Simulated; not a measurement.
# The crystal structure of CsI

CsI (space group Fm3̄m, No. 225), a = 7.855 Å. The picture shows the structure after relaxing cell and atoms with PBE.

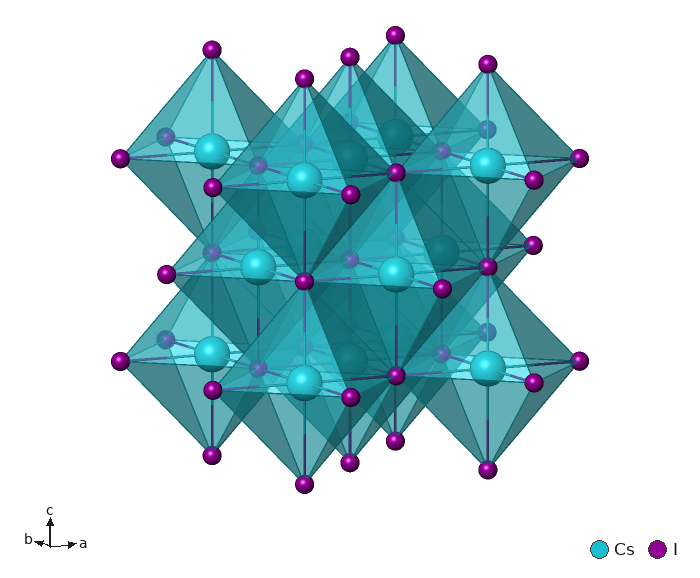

The Cs atoms sit inside the shaded polyhedra. The frame is the conventional cell. Atoms beyond the cell are drawn where they complete the neighbours of those inside.

Around each Cs lie six I, at the corners of a regular octahedron, 3.93 Å away. The CsI₆ octahedra share edges and corners with one another. Each I is bound to six Cs. Taken together, the bonds run through the whole crystal in three dimensions.

The conventional cell holds 4 formula units in 484.6 Å³, which makes a density of 3.56 g/cm³. CsI normally takes another structure (Pm3̄m).

Cost of the run (cell relaxation, PBE, CsI, 2 atoms, k-mesh 6×6×6, cutoff 420 eV): 6 s of wall time on 1 thread of Intel Xeon Platinum 8488C (Sapphire Rapids), shared host.
